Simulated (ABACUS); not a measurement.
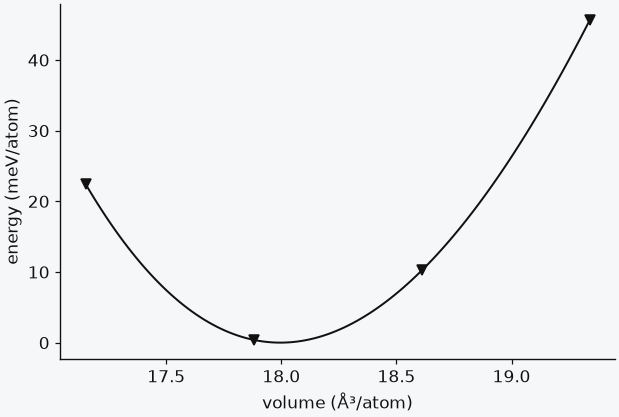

The picture above shows the energy against volume.

How it was computed, with ABACUS 3.10.1: DFT in plane waves or numerical atomic orbitals with pseudopotentials, no spin polarisation; energies at scaled volumes of the given cell, shape and fractions fixed, counted from the fit's minimum, third-order Birch-Murnaghan fit. Level: PBEsol.

Q: For which of these solids was it computed?
A. ZnO, P6_3mc (No. 186)
B. WS₂, P6_3/mmc (No. 194)
C. LaP, Fm-3m (No. 225)

A: B, WS₂: energy from 0.39 meV/atom to 45.65 meV/atom, V0 18 Å³/atom, B0 166 GPa. The others give: ZnO, energy from 0.21 meV/atom to 26.25 meV/atom, V0 11.73 Å³/atom, B0 146 GPa; LaP, energy from 0.00 meV/atom to 38.42 meV/atom, V0 26.77 Å³/atom, B0 76.6 GPa.

For WS₂, limits of the calculation: shape and atomic fractions are frozen while scaling, which makes layered, chain and framework solids too stiff.

For ZnO, limits of the calculation: shape and atomic fractions are frozen while scaling, which makes layered, chain and framework solids too stiff.

Time and hardware: 17 of the runs behind this (PBEsol equation of state; inputs of 2 to 6 atoms) took 8.5 s to 3.3 min of wall time each (median 26 s), on 4 MPI ranks of Intel Xeon 6975P-C (Granite Rapids) or Intel Xeon Platinum 8259CL (Skylake/Cascade Lake). The hosts were shared, so the times are rough.
